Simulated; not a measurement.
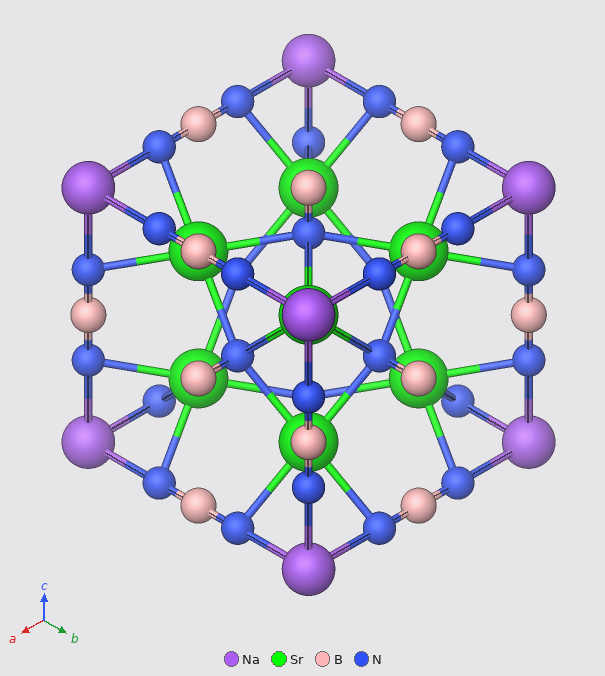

A ball-and-stick rendering, viewed along [111]. The conventional unit cell is outlined; an atom on or near a face, edge or corner is repeated at each equivalent position.

Unit-cell dimensions: a = 7.568 Å, b = 7.568 Å, c = 7.568 Å, α = 90.00°, β = 90.00°, γ = 90.00°.

The composition is NaSr₄B₃N₆.

What are the crystal system and the lattice centring?

Body-centred cubic.

What lies around Sr?

Each Sr has six N in a distorted octahedral arrangement at about 2.7 Å.

What are the neighbours of B?

Each B has two N in a linear arrangement at about 1.3 Å.

Does the bonding give isolated units, chains, sheets or a framework?

With all bonds counted the structure is a three-dimensional framework. Leaving out the bonds to Na and Sr, what remains is separate BN2 groups.

Its origin is a structure as deposited in the Crystallography Open Database. Earlier steps of the study may have refined or changed the cell and positions. It was run through an electronic-structure code as a DFT input.

The run behind this (14 atoms in its input) took 12 s of wall time on one thread (processor not recorded). Launch command: `dft run input.yaml --threads 1 --pin off --max-ram 2560MiB --backend cpu --events-out ev --progress --plain --runs-dir out`. The program was a development build.
